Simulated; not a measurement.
# SrO: normal modes, part 3 of 3

This session takes SrO and sets out to relax the cell and get the zone-centre phonons.

DFT PBEsol, scalar-relativistic, plane waves, PAW. Earlier steps stand in the parts before.

**4. The reference: the undisturbed cell on the scan's mesh**

File input.yaml:

```yaml
crystal:
  lattice:
    - [4.2356603166, 0.0, 0.0]
    - [2.1178301583, -3.668189436, -5.1092242448]
    - [2.1178301583, 3.668189436, -5.1092242448]
  atoms:
    - { symbol: Sr, position: [0.4687502237, 0.1979164429, 0.8645831096] }
    - { symbol: Sr, position: [0.9687502237, 0.6979164429, 0.3645831096] }
    - { symbol: Sr, position: [0.7187502237, 0.6145831096, 0.9479164429] }
    - { symbol: Sr, position: [0.2187502237, 0.1145831096, 0.4479164429] }
    - { symbol: O, position: [0.2187497763, 0.4479168904, 0.1145835571] }
    - { symbol: O, position: [0.7187497763, 0.9479168904, 0.6145835571] }
    - { symbol: O, position: [0.9687497763, 0.3645835571, 0.6979168904] }
    - { symbol: O, position: [0.4687497763, 0.8645835571, 0.1979168904] }
basis:
  ecutwfc: 420
kpoints:
  mp_grid: { grid: [6, 6, 6] }
hamiltonian:
  xc: pbesol
scf:
  occupations: { method: gaussian, width: 0.05 }
output:
  forces: true
  stress: true
  eigenvalues: true
  write_density: true
  write_potential: true
  elf: true
  volumetric_format: npy
```

The run is started by

```bash
$ dft run input.yaml --threads 2 --pin off --max-ram 5120MiB --backend cpu --events-out ev --progress --plain --runs-dir out
```

The log of the run:

```text
Warning: the atoms were moved onto the symmetric positions of the space group found under crystal.symmetry.tolerance 1.0e-5 (fractional; no operation is sought that the atoms, as they stand in a round, miss by more than twice it, and no atom is moved by as much as it), and the run uses the moved positions. Before a round's move an operation carried an atom to 4.57e-6 Å from where it should land, the largest such distance. Atom 0 (counting from 0) moved farthest, by 2.29e-6 Å; the longest move in fractions of the cell, of whichever atom, is 0.03 of the tolerance, in 1 round. To run the atoms as typed, lower crystal.symmetry.tolerance until the operations that they miss are no longer found, or set crystal.symmetry.detect: false (a key that needs symmetry detection or time reversal refuses this as the deck is read). The positions used, in the order of the run's atom list: position: [0.46875, 0.19791666665, 0.86458333335]; position: [0.96875, 0.69791666665, 0.36458333335]; position: [0.71875, 0.6145833333499999, 0.94791666665]; position: [0.21875, 0.11458333334999997, 0.44791666665]; position: [0.21875, 0.44791666665, 0.11458333335]; position: [0.71875, 0.94791666665, 0.61458333335]; position: [0.96875, 0.36458333335, 0.69791666665]; position: [0.46875, 0.86458333335, 0.19791666665000002];
Warning: RAYON_NUM_THREADS=2 ignored (pool sized by the plan → 2); use --threads N
Engine: dft, aarch64-unknown-linux-gnu
Pseudopotentials: kind: paw
Pseudopotential: Sr, paw, valence charge 10, recommended cutoff 420 eV (normal), Sr.paw
Pseudopotential: O, paw, valence charge 6, recommended cutoff 420 eV (normal), O.paw
Functional definition: PBEsol
  exchange = pbesol_x
  correlation = pbesol_c
Crystal: 8 atoms, lattice volume = 158.766 Å³
Basis set: ecut = 420 eV, 3091 PW (Γ), exchange–correlation on 60×90×90 points (8 copies of the dense FFT grid, shifted against one another)
Bands: 40, of which v1, the nominal top of the filled ones, is band 32 counted from 1 (31 counted from 0)
Symmetry: 16 space group operations
Space group: P63/mmc (ITA 194), of the structure as read, at distance tolerance 5.4e-5 Å
k-points: 46 of 216
Non-local potential: Sr, projectors of the file, l = 0: 3, l = 1: 2, l = 2: 2
Non-local potential: O, projectors of the file, l = 0: 2, l = 1: 2, l = 2: 1
PAW form: soft (Blöchl's): semilocal exchange-correlation on the pseudo side does not see the compensation charge
PAW frozen core: Sr, regenerated for the run's functional, and the local potential with it (the file was generated under x = pbe(κ = 0.804, μ = 0.2195149727645171), c = pbe(β = 0.06672455060314922))
PAW frozen core: O, regenerated for the run's functional, and the local potential with it (the file was generated under x = pbe(κ = 0.804, μ = 0.2195149727645171), c = pbe(β = 0.06672455060314922))
PAW one-centre angular grid: Sr, 110 points (default); XC on 64 Gauss nodes
PAW one-centre angular grid: O, 110 points (default); XC on 64 Gauss nodes
Initial density: superposition of atomic densities (neutral atoms: chi_scale 0, normalization atom), corrected by the library's trained network
Initial wavefunctions: pseudopotential atomic-orbital guess
Functional: x = pbesol(κ = 0.804, μ = 0.12345679012345678), c = pbesol(β = 0.046)
SCF iter   1: F=—  HF=-16223.918353 eV  |F-HF|=—  |Δ(HF+E_count)|=         —  Δρ=1.24e-2  dr2=2.22e-1  ethr=1.77e-3  ⟨swp⟩=12.9  Hψ=11761  notcnv=0  defer=1
preconditioner: auto → Resta (q_TF=auto, 2.345 Å⁻¹)  ε∞=3.4  [insulator: Δε(μ)=2.414 eV  Ē_g=14.292 eV  σ=0.050 eV  W_gap=1.00  n_scr=32 (ndim 8)  ℏωp=22.1 eV  f_vac=0.107  D(μ)=0.00/eV (n_scr^D=0)  ε∞_Penn≈3.4]
SCF iter   2: F=—  HF=-16223.878805 eV  |F-HF|=—  |Δ(HF+E_count)|=   3.95e-2  Δρ=5.52e-3  dr2=3.57e-2  ethr=3.47e-4  ⟨swp⟩=2.8  Hψ=3242  notcnv=0  defer=141
SCF iter   3: F=—  HF=-16223.870944 eV  |F-HF|=—  |Δ(HF+E_count)|=   7.86e-3  Δρ=6.90e-4  dr2=5.08e-4  ethr=5.58e-5  ⟨swp⟩=2.0  Hψ=2576  notcnv=0  defer=142
SCF iter   4: F=—  HF=-16223.871154 eV  |F-HF|=—  |Δ(HF+E_count)|=   2.10e-4  Δρ=1.91e-4  dr2=2.69e-5  ethr=7.94e-7  ⟨swp⟩=2.4  Hψ=3072  notcnv=0  defer=142
SCF iter   5: F=—  HF=-16223.871162 eV  |F-HF|=—  |Δ(HF+E_count)|=   7.90e-6  Δρ=4.10e-5  dr2=2.38e-6  ethr=4.20e-8  ⟨swp⟩=2.0  Hψ=2342  notcnv=0  defer=142
SCF iter   6: F=—  HF=-16223.871163 eV  |F-HF|=—  |Δ(HF+E_count)|=   1.73e-6  Δρ=8.70e-6  dr2=1.43e-7  ethr=3.72e-9  ⟨swp⟩=2.7  Hψ=3027  notcnv=0  defer=142
SCF iter   7: F=-16223.871164 eV  HF=-16223.871164 eV  |F-HF|=5.12e-9  |Δ(HF+E_count)|=   1.71e-7  Δρ=3.35e-6  dr2=1.91e-8  ethr=1.56e-10  ⟨swp⟩=17.6  Hψ=15165  notcnv=0
SCF 1 converged in 7 iterations: F = -16223.871164 eV  dr2 = 1.91e-8
SCF converged after 7 iterations
Free energy (F): -16223.871164 eV
Harris-Foulkes:  -16223.871164 eV  (|F-HF|=5.12e-9)
Internal energy: -16223.871164 eV  (E = F + TS)
E sigma→0 (E₀):  -16223.871164 eV
Fermi energy:    7.377821 eV
--- Per-component energies (eV) ---
  E_band       = -345.727314
  E_kinetic    = 1688.848872
  E_local      = -4145.983170  (includes V_loc(G=0)·N_el)
  E_nonlocal   = 1007.228858
  E_hartree    = 1220.526647
  E_xc         = -985.232164
  E_vxc        = -1029.479990  (∫ρ·V_xc dr)
  E_paw        = -11185.813213  (= ΣΔE_a)
  E_vpaw       = -307.411721  (= ΣTr[D̂ρ^β])
  E_aug_tail   = 0.009634  (compensation charges beyond the density's cutoff)
  E_ewald      = -3824.135169
  E_core_change = 0.678541  (= ΣΔE_core)
  E_smearing   = -0.000000  (= −TS)
  E_closure    = -0.000000  (closes the sum)
  Σ components = -16223.871164   (vs F -16223.871164, Δ=0.00e0)
--- Forces (eV/Å), atoms counted from 1 ---
  atom   1  Sr    -0.00000000     0.00001249    -0.00000000
  atom   2  Sr    -0.00000000     0.00001249    -0.00000000
  atom   3  Sr     0.00000000    -0.00001249     0.00000000
  atom   4  Sr     0.00000000    -0.00001249     0.00000000
  atom   5  O      0.00000000     0.00001085     0.00000000
  atom   6  O      0.00000000     0.00001085     0.00000000
  atom   7  O      0.00000000    -0.00001085    -0.00000000
  atom   8  O      0.00000000    -0.00001085    -0.00000000
  max |Σ_I F_I| component: 5.42e-20 eV/Å
--- Stress (GPa, compression-positive) ---
       -0.004976      -0.000000       0.000000
       -0.000000      -0.004800      -0.000000
       -0.000000      -0.000000      -0.002902
  P = ⅓ Tr σ = -0.0042 GPa (-0.042 kbar)
--- Band table (eV; the first three rows and the last of 46) ---
  k-point 0: bands = ["-26.0362", "-25.9181", "-25.9181", "-25.8456", "-10.3386", "-10.3386", "-8.8815", "-8.8681", "-8.6658", "-8.2170", "-8.2170", "-8.1340", "-8.1340", "-7.8870", "-7.8870", "-7.7838", "-7.7838", "-7.6808", "-6.6078", "-6.6078", "4.3943", "4.3943", "4.9845", "4.9845", "5.1534", "5.1534", "5.1825", "5.1825", "5.6554", "5.6554", "5.8057", "6.0734", "8.6822", "10.9929", "10.9929", "12.2244", "12.2244", "13.3221", "13.5469", "13.5469"]
  k-point 1: bands = ["-26.0288", "-25.9299", "-25.9095", "-25.8501", "-10.2940", "-10.2638", "-9.1728", "-9.0534", "-8.5142", "-8.2227", "-8.1893", "-8.0673", "-8.0165", "-7.8918", "-7.8578", "-7.8014", "-7.7586", "-7.5951", "-6.6977", "-6.6410", "4.4414", "4.4728", "4.9265", "5.0267", "5.1343", "5.1621", "5.1861", "5.2088", "5.6078", "5.6167", "5.7327", "5.9422", "8.9670", "10.9335", "11.1963", "12.1880", "12.2557", "12.9620", "13.1693", "14.1558"]
  k-point 2: bands = ["-26.0083", "-25.9516", "-25.8965", "-25.8626", "-10.1393", "-10.0706", "-9.5543", "-9.4139", "-8.3554", "-8.2339", "-8.2249", "-8.0008", "-7.9955", "-7.9097", "-7.7665", "-7.7539", "-7.6197", "-7.3136", "-6.9121", "-6.7827", "4.5558", "4.6772", "4.8015", "5.0872", "5.1441", "5.1747", "5.2440", "5.2837", "5.4803", "5.5173", "5.5478", "5.6502", "9.6711", "10.8990", "11.4663", "12.1318", "12.1578", "12.5176", "13.0359", "13.7642"]
  k-point 45: bands = ["-25.9415", "-25.9415", "-25.8966", "-25.8966", "-10.1915", "-10.1915", "-10.1230", "-10.1230", "-8.3247", "-8.3247", "-8.0450", "-8.0450", "-7.9749", "-7.9749", "-7.8159", "-7.8159", "-6.8328", "-6.8328", "-6.7031", "-6.7031", "4.7483", "4.7483", "4.8339", "4.8339", "5.3215", "5.3215", "5.3860", "5.3860", "5.6904", "5.6904", "5.7363", "5.7363", "10.4762", "10.4762", "10.8688", "10.8688", "12.1775", "12.1775", "13.7635", "13.7635"]
```

It took 12 s on 2 threads of Arm Neoverse V1, shared host; peak memory 0.51 GiB.

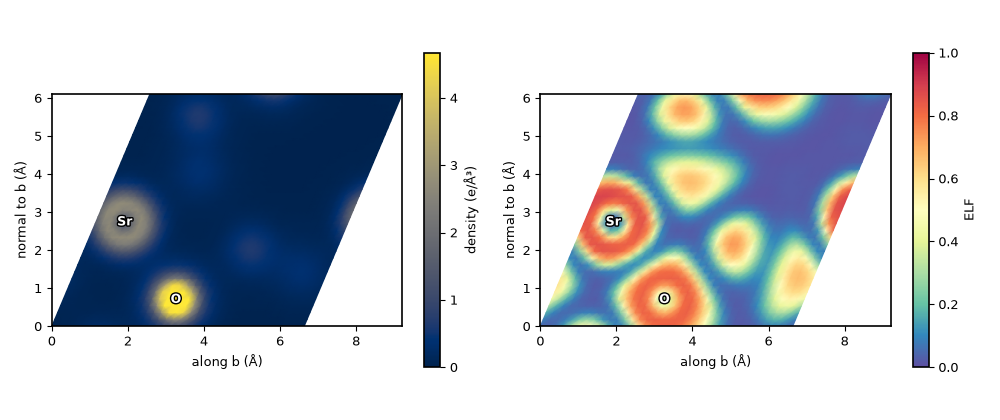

Density (left) and ELF (right) in a lattice plane of the grid's cell (edges 6.64 and 6.64 Å, at 0.219 of the third edge), which holds Sr and O. Only atoms in the plane are labelled; the density scale stops at 4.67 e/Å³. Both are smooth fields of the valence electrons: close to the nuclei they are not physical.

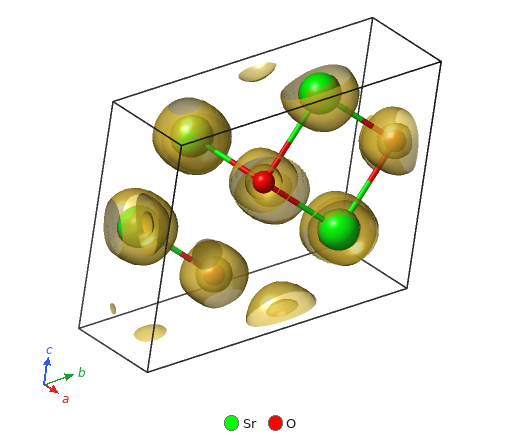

Surface of ELF = 0.77, drawn in one cell.

The highest ELF values outside the cores: 0.83 in the shell around O, 0.6 Å from O.

The cell is repeated 2 times, 8 atoms in all. The reference gives a free energy of -16223.8712 eV, pressure 0.00 GPa, largest force 0.000 eV/Å and gap on the mesh 2.61 eV.

**5. Normal modes**

File input.yaml:

```yaml
crystal:
  lattice:
    - [4.2356603166, 0.0, 0.0]
    - [2.1178301583, -3.668189436, -5.1092242448]
    - [2.1178301583, 3.668189436, -5.1092242448]
  atoms:
    - { symbol: Sr, position: [0.46875, 0.1979166666, 0.8645833334] }
    - { symbol: Sr, position: [0.96875, 0.6979166666, 0.3645833334] }
    - { symbol: Sr, position: [0.71875, 0.6145833333, 0.9479166666] }
    - { symbol: Sr, position: [0.21875, 0.1145833333, 0.4479166666] }
    - { symbol: O, position: [0.21875, 0.4479166666, 0.1145833334] }
    - { symbol: O, position: [0.71875, 0.9479166666, 0.6145833334] }
    - { symbol: O, position: [0.96875, 0.3645833334, 0.6979166666] }
    - { symbol: O, position: [0.46875, 0.8645833334, 0.1979166667] }
basis:
  ecutwfc: 420
kpoints:
  mp_grid: { grid: [6, 6, 6] }
hamiltonian:
  xc: pbesol
scf:
  occupations: { method: gaussian, width: 0.05 }
output:
  eigenvalues: true
phonons:
  method: fd
  supercell: [1, 1, 1]
  amplitude: 0.02
  eigenvectors: true
  dielectric: false
```

The run is started by

```bash
$ dft run input.yaml --threads 2 --pin off --max-ram 5120MiB --backend cpu --events-out ev --progress --plain --runs-dir out
```

The log of the run, cut to the lines that bear on the results:

```text
Warning: RAYON_NUM_THREADS=2 ignored (pool sized by the plan → 2); use --threads N
[...]
[... 4 set-up lines as earlier in the session ...]
[...]
Crystal: 8 atoms, lattice volume = 158.766 Å³
[...]
  ASR residual per site (eV/Å²): 1.04e-4 1.04e-4 1.04e-4 1.04e-4 1.04e-4 1.04e-4 1.04e-4 1.04e-4
  Γ frequencies (cm⁻¹): 0.00 0.00 0.00 113.28 113.28 119.57 119.57 124.71 124.72 188.03 206.69 211.92 211.92 278.31 278.31 288.19 293.93 293.93 313.80 313.80 316.62 316.62 415.56 415.56
  density of states and harmonic sums: on the 16×11×11 q-mesh, interpolated from the force constants of a 1×1×1 supercell (no non-analytic term)
  largest difference from the sums on the solved wave vectors: F 4.81e-1 eV, S 7.39e-4 and C_V 2.58e-4 eV/K
[...]
```

Run time: 2.3 min. Hardware: 2 threads of Arm Neoverse V1, shared host; peak memory 0.8 GiB.

The modes, lowest first (cm⁻¹, without the LO–TO term): 1: 0, 2: 0, 3: 0, 4: 113, 5: 113, 6: 120, 7: 120, 8: 125, 9: 125, 10: 188, 11: 207, 12: 212, 13: 212, 14: 278, 15: 278, 16: 288, 17: 294, 18: 294, 19: 314, 20: 314, 21: 317, 22: 317, 23: 416, 24: 416. The cell doubles the primitive one, so its zone centre also holds the primitive cell's point q = (0, 1/2, 1/2). Three modes near zero are the rigid translations.

**6. Outcome**

This closing draws on all 3 parts. Changes of volume or cell count from the first structure of part 1.

| quantity | value |
| --- | --- |
| relaxed cell | a = 4.236 Å, b = 4.236 Å, c = 5.109 Å, α = 90.00°, β = 90.00°, γ = 120.00° |
| space group (0.01 Å) | P6_3/mmc (No. 194) |
| volume | 19.85 Å³/atom |
| formation energy (elements from runs with the same settings, not shown) | -2.74 eV/atom |
| modes | 24 from 0 to 416 cm⁻¹ |

In words: The cell shrank by 2.7 % in volume on relaxing. No mode of this cell is imaginary beyond 10 cm⁻¹; other wave vectors were not probed.
